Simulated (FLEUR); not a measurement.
# Magnetic order in a calculation of CoTe

CoTe in the hexagonal space group P6₃/mmc. Collinear spins, PBE+U in FLEUR. Red arrows stand for moments up, blue ones for moments down; the arrows' direction in space is only a way to draw them. Other atoms are drawn small. Thin lines mark a cell that repeats in the calculation.

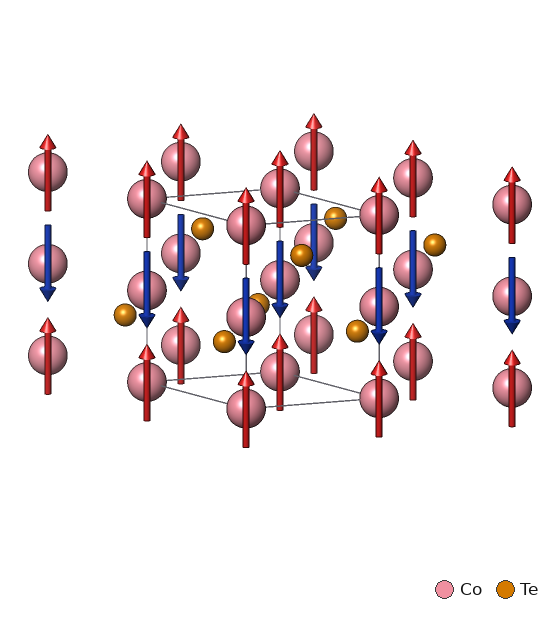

The Co atoms carry 1.38 μB each, as FLEUR attributes them to the atoms. Counted once each, as many moments point up as down, so the order is antiferromagnetic; the picture shows some atoms more than once. Seen from any one Co atom, both Co at 2.68 Å are antiparallel; all six Co at 3.89 Å are parallel; all twelve Co at 4.72 Å are antiparallel. One run doesn't tell whether another order has a lower energy.

Run time: 50 s on 8 MPI ranks of Arm Neoverse V2, shared host (FLEUR, SCF, PBE+U, LAPW, spin-polarised, CoTe, 4 atoms, k-mesh 8×8×4).
